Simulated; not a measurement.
# Lattice vibrations of InTe along high-symmetry lines

InTe (space group Fm3̄m, No. 225), a = 6.166 Å. Frequencies computed with PBEsol by linear response on a 4 × 4 × 4 mesh of wavevectors (a plane-wave cutoff of 420 eV and 12 × 12 × 12 k-points), at the computed lattice constants. The density of states is smoothed a little.

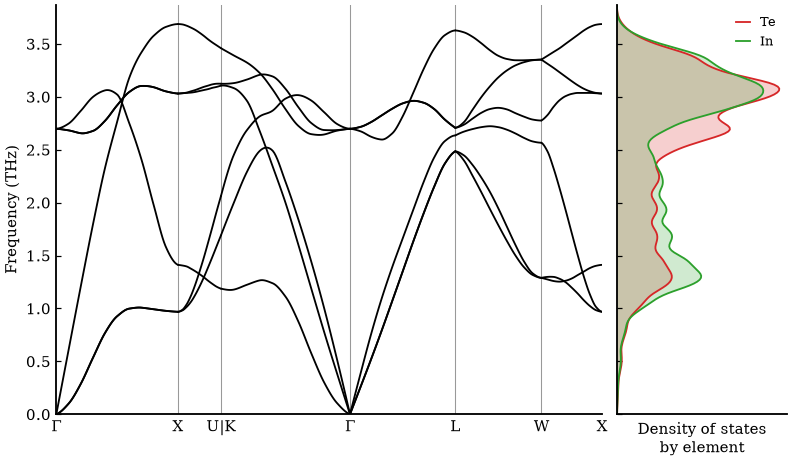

**How many atoms does the primitive cell hold, judging by the number of branches?** Two: there are 6 branches, three for each atom.

**What is the highest frequency on the path, in THz and in cm⁻¹?** 3.69 THz, which is 123 cm⁻¹.

**Which of the acoustic branches coincide along a line from Γ?** Along Γ–X, for example, the two lowest branches coincide: they are the transverse acoustic pair, which reaches 0.97 THz at X.

Cost of the run (DFPT phonons and electron-phonon coupling, PBEsol, InTe, 2 atoms, k-mesh 12×12×12, cutoff 420 eV, q-mesh 4×4×4, dense mesh 16×16×16): 15 min of wall time on 4 threads of Arm Neoverse V1, shared host.
